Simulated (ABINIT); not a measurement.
A series of runs on CdS (Greenockite).

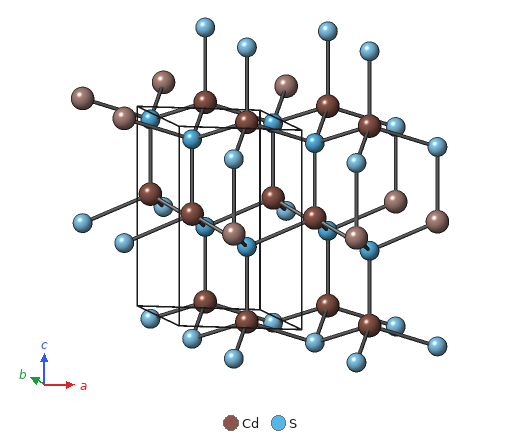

The structure (cadmium brown, sulfur blue). 2×2×1 cells are drawn. Some periodic images of atoms are drawn too.

```xyz
4
Lattice="4.1370 0.0000 0.0000 -2.0685 3.5827 0.0000 0.0000 0.0000 6.7144" Properties=species:S:1:pos:R:3 pbc="T T T"
Cd    2.0685    1.1942    0.0000
Cd    0.0000    2.3885    3.3572
S     2.0685    1.1942    2.5179
S     0.0000    2.3885    5.8751
```

The cell and positions come from the Crystallography Open Database and are kept as given unless a step says otherwise.

G0W0 on PBE (3×3×2 mesh, Godby-Needs plasmon pole), bands and screening cutoff raised together. Program: ABINIT 10.8.3.

```
                             run  1000 / bands  G0W0 gap (eV)
483 bands, screening to 201.4 eV          2.07          2.113
  341 bands, screening to 157 eV         2.933          2.088
 164 bands, screening to 90.6 eV         6.098          2.024
 116 bands, screening to 68.6 eV         8.621          2.026
  83 bands, screening to 50.3 eV         12.05          2.033
```

**Question.** Fit the values against 1000 / bands by a straight line and predict the withheld run, 238 bands, screening to 120.8 eV (1000 / bands = 4.202). How good is the prediction?

Least squares: the means are x = 6.354 and y = 2.057 eV; Σ(x − x̄)(y − ȳ) = -0.5444 and Σ(x − x̄)² = 67.68, so the slope is -0.008044.

G0W0: 2.108 −0.00804 x eV, with an r.m.s. residual of 0.022 eV. It predicts 2.074 eV; the run gave 2.061 eV, a miss of −0.013 eV, 15 % of the range of the series. The form holds roughly.

With all rows in place the slope between neighbours lies between -0.029 and +0.002042, so the series is no line and its intercept is not to be trusted.

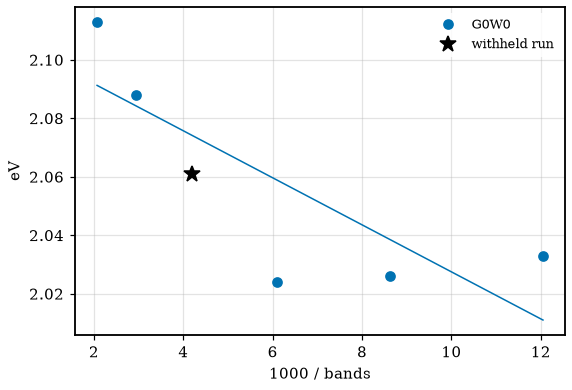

The fit and the withheld run.

Limits: not at the basis limit; no spin-orbit coupling; coarse k mesh.

Wall times in the study that this comes from, which may hold more runs than are used here (ABINIT, PBE, CdS, 4 atoms, cutoff 47 Ha), all on 4 MPI ranks of Arm Neoverse V1, shared host:

| run | k-mesh | bands | screening cutoff | frequencies | wall time |
| --- | --- | --- | --- | --- | --- |
| SCF | 3×3×4 | – | – | – | 53 s |
| states at fixed density | 3×3×2 | 531 | – | – | 21 min |
| screening | 3×3×2 | 83 | 1.9 Ha | plasmon pole | 26 s |
| G0W0 self-energy | 3×3×2 | 83 | 1.9 Ha | plasmon pole | 5.5 s |
| screening | 3×3×2 | 116 | 2.5 Ha | plasmon pole | 39 s |
| G0W0 self-energy | 3×3×2 | 116 | 2.5 Ha | plasmon pole | 6.7 s |
| screening | 3×3×2 | 164 | 3.3 Ha | plasmon pole | 68 s |
| G0W0 self-energy | 3×3×2 | 164 | 3.3 Ha | plasmon pole | 10 s |
| screening | 3×3×2 | 238 | 4.4 Ha | plasmon pole | 1.9 min |
| G0W0 self-energy | 3×3×2 | 238 | 4.4 Ha | plasmon pole | 23 s |
| screening | 3×3×2 | 341 | 5.8 Ha | plasmon pole | 3.5 min |
| G0W0 self-energy | 3×3×2 | 341 | 5.8 Ha | plasmon pole | 55 s |
| screening | 3×3×2 | 483 | 7.4 Ha | plasmon pole | 6.7 min |
| G0W0 self-energy | 3×3×2 | 483 | 7.4 Ha | plasmon pole | 2.4 min |

Each time is that of one step. Some steps read the files of earlier runs, which need not all be listed here.

[Paths, hosts, dates, memory and timing lines, banners, echoed tables and standing remarks are left out of the program output.]

[Logs are printed without paths, hosts, clocks, repeated set-up lines and the standing remarks that a program may print on its own settings, such as how far it seeks lower states.]

[Runs of the session that timed out or met a known fault of the program may be left out.]

[Hosts, paths, dates, database ids (printed as entryN), source tags and the programs' standing remarks are cut or masked in the printed files.]

[G0W0 gaps are taken among the corrected bands and points alone; a level outside them can change the order at an edge.]

[Where the unnamed code stands beside ABINIT at settings called matched, ABINIT's density can come from a denser mesh and the files from another edition; pairs whose starting gaps differed by over 0.03 eV were left out, so agreement reads better than it is.]
